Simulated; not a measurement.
# CH₇NOSi: single points with varied inputs

Aim: run CH₇NOSi under a spread of inputs, and see what each costs and gives.

Method: the settings change from run to run; program: unnamed code, Gaussian basis.

## 1. The relaxed structure

The geometry comes from an earlier relaxation with PBE0-D4 in a triple-zeta def2 set; it is a stationary point, not always the lowest conformer.

SMILES `C[SiH](N)O`, 11 atoms, charge 0, spin multiplicity 1.

Atoms are counted from 1 here; the program's logs count them from 0.

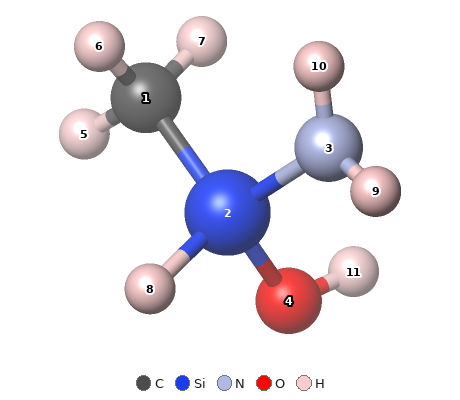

The structure; carbon dark grey, silicon blue, nitrogen light blue, oxygen red, hydrogen pink; atoms are numbered from 1 in the order of the file.

As a file:

```xyz
11

C    -1.1294    0.8821    0.2351
Si   -0.0083   -0.6001    0.1253
N     1.6017   -0.0074    0.1657
O    -0.2405   -1.4946   -1.2408
H    -2.1729    0.5746    0.1356
H    -1.0219    1.3890    1.1982
H    -0.9137    1.6055   -0.5559
H    -0.3288   -1.5769    1.1990
H     2.3898   -0.6264    0.2630
H     1.8008    0.9018    0.5483
H     0.0884   -1.1045   -2.0528
```

## 2. r2SCAN0/def2-SVPD

This run has a point charge of 2.00 e beside it.

Contents of in.yaml:

```yaml
crystal:
  periodic: [false, false, false]
  atoms:
    - {symbol: C, position_ang: [-1.129357, 0.882075, 0.235123]}
    - {symbol: Si, position_ang: [-0.008304, -0.600087, 0.125299]}
    - {symbol: N, position_ang: [1.601708, -0.007406, 0.165712]}
    - {symbol: O, position_ang: [-0.240466, -1.494569, -1.240768]}
    - {symbol: H, position_ang: [-2.172922, 0.574634, 0.135633]}
    - {symbol: H, position_ang: [-1.021884, 1.388960, 1.198161]}
    - {symbol: H, position_ang: [-0.913668, 1.605538, -0.555943]}
    - {symbol: H, position_ang: [-0.328770, -1.576934, 1.198985]}
    - {symbol: H, position_ang: [2.389796, -0.626447, 0.263007]}
    - {symbol: H, position_ang: [1.800778, 0.901782, 0.548262]}
    - {symbol: H, position_ang: [0.088389, -1.104547, -2.052771]}
basis:
  gaussian: {orbitals: def2-SVPD, point_charges: [{charge: 2.00, position_ang: [6.787, -0.362, 0.199]}]}
hamiltonian: {xc: {name: r2SCAN0}}
```

Run with:

```
$ dft run in.yaml --threads 2 --pin off --events-out ev --progress --plain --max-ram 32768MiB --backend cpu
```

What it wrote:

```text
Functional definition: r2SCAN0
  name "r2SCAN0"
  cite "Bursch, Neugebauer, Ehlert & Grimme, J. Chem. Phys. 156, 134105 (2022) doi:10.1063/5.0086040"
  cite "Furness, Kaplan, Ning, Perdew & Sun, J. Phys. Chem. Lett. 11, 8208 (2020) doi:10.1021/acs.jpclett.0c02405"
  cite "Furness, Kaplan, Ning, Perdew & Sun, J. Phys. Chem. Lett. 11, 9248 (2020) doi:10.1021/acs.jpclett.0c03077"
  parent r2scan
  parameter a = 0.25
  parameter k0 = 0.174
  parameter k1 = 0.065
  parameter a1 = 4.9479
  exchange = (1 - a)*r2scan_x(k0 = k0, k1 = k1, a1 = a1) + a*exact_x
  correlation = r2scan_c
1222 factors; their error is unknown
mean field evaluation 1: about -12548.6045 eV, gradient 7.2e1 eV
mean field evaluation 2: about -12542.7357 eV, gradient 8.8e1 eV
mean field evaluation 4: about -12558.5292 eV, gradient 3.1e0 eV
mean field evaluation 8: about -12558.5504 eV, gradient 5.1e-2 eV
mean field evaluation 16: about -12558.6104 eV, gradient 4.5e-5 eV
mean field -12558.61039994 eV, -461.5204196658 hartree, gradient 4.5e-5 eV, S^2 0.000000; 0 other end points of the search recorded, 0 dependent functions left out
reference -12558.61041144 eV, -461.5204200885 hartree; 21, 21 occupied and 122, 122 virtual orbitals, 1222 factors
Total energy: -12558.61041144 eV, -461.5204200885 hartree
```

Run time: 7 s. Hardware: 2 threads, shared host.

## 3. BLYP/def2-mTZVPP

in.yaml: that of step 2 with these lines changed.

```diff
@@ -15,3 +15,3 @@
 basis:
-  gaussian: {orbitals: def2-SVPD, point_charges: [{charge: 2.00, position_ang: [6.787, -0.362, 0.199]}]}
-hamiltonian: {xc: {name: r2SCAN0}}
+  gaussian: {orbitals: def2-mTZVPP}
+hamiltonian: {xc: {name: BLYP}}
```

Launched as before.

What it wrote:

```text
Functional definition: BLYP
  name "BLYP"
  cite "Becke, Phys. Rev. A 38, 3098 (1988) doi:10.1103/PhysRevA.38.3098"
  cite "Lee, Yang & Parr, Phys. Rev. B 37, 785 (1988) doi:10.1103/PhysRevB.37.785"
  parameter beta = 0.0042
  parameter a = 0.04918
  parameter b = 0.132
  parameter c = 0.2533
  parameter d = 0.349
  exchange = b88_x(beta = beta)
  correlation = lyp_c(a = a, b = b, c = c, d = d)
1139 factors; their error is unknown
mean field evaluation 1: about -12547.4343 eV, gradient 1.1e2 eV
mean field evaluation 2: about -12493.3309 eV, gradient 1.8e2 eV
mean field evaluation 4: about -12567.7581 eV, gradient 1.8e1 eV
mean field evaluation 8: about -12568.4498 eV, gradient 3.3e-1 eV
mean field evaluation 16: about -12568.4285 eV, gradient 7.4e-5 eV
mean field -12568.42854854 eV, -461.8812299718 hartree, gradient 7.8e-5 eV, S^2 0.000000; 0 other end points of the search recorded, 0 dependent functions left out
reference -12568.42886903 eV, -461.8812417496 hartree; 21, 21 occupied and 108, 108 virtual orbitals, 1139 factors
Total energy: -12568.42886903 eV, -461.8812417496 hartree
```

Wall time 2.2 s (2 threads, shared host).

## 4. revPBE/STO-3G

Set apart from the defaults: atoms shaken by 0.03 Å, density fitting with cc-pVTZ-jkfit.

Contents of in.yaml:

```yaml
crystal:
  periodic: [false, false, false]
  atoms:
    - {symbol: C, position_ang: [-1.135384, 0.827073, 0.256886]}
    - {symbol: Si, position_ang: [0.018944, -0.565909, 0.119017]}
    - {symbol: N, position_ang: [1.601407, 0.030215, 0.140419]}
    - {symbol: O, position_ang: [-0.213408, -1.509013, -1.236953]}
    - {symbol: H, position_ang: [-2.182673, 0.603210, 0.129960]}
    - {symbol: H, position_ang: [-1.031250, 1.336298, 1.216756]}
    - {symbol: H, position_ang: [-0.896311, 1.530832, -0.575342]}
    - {symbol: H, position_ang: [-0.367356, -1.558396, 1.182884]}
    - {symbol: H, position_ang: [2.408535, -0.649858, 0.287389]}
    - {symbol: H, position_ang: [1.788131, 0.863764, 0.524310]}
    - {symbol: H, position_ang: [0.125502, -1.078546, -2.033091]}
basis:
  gaussian: {orbitals: STO-3G, fitting: {mean_field: cc-pVTZ-jkfit}}
hamiltonian: {xc: {name: revPBE}}
output: {forces: true}
```

Same command.

What it wrote, cut to the lines that bear on the results:

```text
Functional definition: revPBE
  name "revPBE"
  cite "Zhang & Yang, Phys. Rev. Lett. 80, 890 (1998) doi:10.1103/PhysRevLett.80.890"
  cite "Perdew, Burke & Ernzerhof, Phys. Rev. Lett. 77, 3865 (1996) doi:10.1103/PhysRevLett.77.3865"
[...]
568 factors; integrals over basis functions are off by at most 8.5e-4 eV
[...]
mean field -12410.35053543 eV, -456.0719701392 hartree, gradient 3.0e-5 eV, S^2 0.000000; 0 other end points of the search recorded, 0 dependent functions left out
[...]
reference -12410.35056627 eV, -456.0719712726 hartree; 21, 21 occupied and 10, 10 virtual orbitals, 568 factors
Total energy: -12410.35056627 eV, -456.0719712726 hartree
Atom 0 at    -1.135384     0.827073     0.256886 Å, force     0.131475     2.056210    -0.859616 eV/Å
Atom 1 at     0.018944    -0.565909     0.119017 Å, force    -0.994508    -2.485907     1.257299 eV/Å
Atom 2 at     1.601407     0.030215     0.140419 Å, force     0.869033    -6.097534    -2.505561 eV/Å
Atom 3 at    -0.213408    -1.509013    -1.236953 Å, force    -1.551372    -2.829750     1.541605 eV/Å
Atom 4 at    -2.182673     0.603210     0.129960 Å, force    -0.911669    -0.661739    -0.015136 eV/Å
Atom 5 at    -1.031250     1.336298     1.216756 Å, force     0.075233     0.478235     0.313688 eV/Å
Atom 6 at    -0.896311     1.530832    -0.575342 Å, force    -0.121663     0.214034     0.577872 eV/Å
Atom 7 at    -0.367356    -1.558396     1.182884 Å, force     0.444813     0.491191    -0.466051 eV/Å
Atom 8 at     2.408535    -0.649858     0.287389 Å, force    -0.823339     0.823804    -0.104346 eV/Å
Atom 9 at     1.788131     0.863764     0.524310 Å, force     1.584938     6.128273     2.815083 eV/Å
Atom 10 at     0.125502    -1.078546    -2.033091 Å, force     1.297058     1.883183    -2.554836 eV/Å
Dipole moment:     0.235907     0.279071     0.068079 e Å
```

Run time: 0.97 s. Hardware: 2 threads, shared host.

Largest force 6.928 eV/Å, dipole 1.79 D.

## 5. wPBEh/def2-SVPD

Set apart from the defaults: unrestricted orbitals, the search for lower states set to off.

Contents of in.yaml:

```yaml
crystal:
  periodic: [false, false, false]
  atoms:
    - {symbol: C, position_ang: [-1.129357, 0.882075, 0.235123]}
    - {symbol: Si, position_ang: [-0.008304, -0.600087, 0.125299]}
    - {symbol: N, position_ang: [1.601708, -0.007406, 0.165712]}
    - {symbol: O, position_ang: [-0.240466, -1.494569, -1.240768]}
    - {symbol: H, position_ang: [-2.172922, 0.574634, 0.135633]}
    - {symbol: H, position_ang: [-1.021884, 1.388960, 1.198161]}
    - {symbol: H, position_ang: [-0.913668, 1.605538, -0.555943]}
    - {symbol: H, position_ang: [-0.328770, -1.576934, 1.198985]}
    - {symbol: H, position_ang: [2.389796, -0.626447, 0.263007]}
    - {symbol: H, position_ang: [1.800778, 0.901782, 0.548262]}
    - {symbol: H, position_ang: [0.088389, -1.104547, -2.052771]}
basis:
  gaussian: {orbitals: def2-SVPD}
magnetization: {spin_polarized: true, initial_magnetization: 0}
hamiltonian: {xc: {name: wPBEh}}
scf: {lower_state_search: off}
```

Same command.

What it wrote, cut to the lines that bear on the results:

```text
Functional definition: wPBEh
  name "wPBEh"
  cite "Heyd, Scuseria & Ernzerhof, J. Chem. Phys. 118, 8207 (2003) doi:10.1063/1.1564060"
  cite "Krukau, Vydrov, Izmaylov & Scuseria, J. Chem. Phys. 125, 224106 (2006) doi:10.1063/1.2404663"
  cite "Heyd & Scuseria, J. Chem. Phys. 120, 7274 (2004) doi:10.1063/1.1668634"
  cite "Ernzerhof & Perdew, J. Chem. Phys. 109, 3313 (1998) doi:10.1063/1.476928"
  cite "Perdew, Burke & Ernzerhof, Phys. Rev. Lett. 77, 3865 (1996) doi:10.1103/PhysRevLett.77.3865"
  parent pbe
[...]
1222 factors; their error is unknown
185 factors; integrals over basis functions are off by at most 3.3e-7 eV
[...]
mean field -12554.84131681 eV, -461.3819084158 hartree, gradient 1.8e-6 eV, S^2 0.000000; 0 other end points of the search recorded, 0 dependent functions left out
reference -12554.84136407 eV, -461.3819101523 hartree; 21, 21 occupied and 122, 122 virtual orbitals, 1222 factors
Total energy: -12554.84136407 eV, -461.3819101523 hartree
Checks for a lower state left out: stability, starts, cluster_reference, orbital_swaps, neighbouring_geometries, increment
```

It took 5.5 s on 2 threads, shared host.

⟨S²⟩ 0.000.

## 6. revPBE0/def2-SVP

Options: charge -1, multiplicity 2, restricted open-shell orbitals, a point charge of 1.00 e beside it.

in.yaml: that of step 5 with these lines changed.

```diff
@@ -15,5 +15,5 @@
 basis:
-  gaussian: {orbitals: def2-SVPD}
-magnetization: {spin_polarized: true, initial_magnetization: 0}
-hamiltonian: {xc: {name: wPBEh}}
-scf: {lower_state_search: off}
+  gaussian: {orbitals: def2-SVP, point_charges: [{charge: 1.00, position_ang: [4.913, 0.345, -0.284]}]}
+total_charge: -1
+magnetization: {spin_polarized: false, initial_magnetization: 1}
+hamiltonian: {xc: {name: revPBE0}}
```

Launched as before.

What it wrote, cut to the lines that bear on the results:

```text
Functional definition: revPBE0
  name "revPBE0"
  cite "Zhang & Yang, Phys. Rev. Lett. 80, 890 (1998) doi:10.1103/PhysRevLett.80.890"
  cite "Adamo & Barone, J. Chem. Phys. 110, 6158 (1999) doi:10.1063/1.478522"
  cite "Perdew, Burke & Ernzerhof, Phys. Rev. Lett. 77, 3865 (1996) doi:10.1103/PhysRevLett.77.3865"
[...]
949 factors; integrals over basis functions are off by at most 1.1e-3 eV
[...]
mean field -12559.29614686 eV, -461.5456204003 hartree, gradient 4.2e-5 eV, S^2 0.750000; 0 other end points of the search recorded, 0 dependent functions left out
reference -12559.29618278 eV, -461.5456217203 hartree; 22, 21 occupied and 73, 74 virtual orbitals, 949 factors
Total energy: -12559.29618278 eV, -461.5456217203 hartree
```

Wall time 8 s (2 threads, shared host).

[end of part 1 of 2]
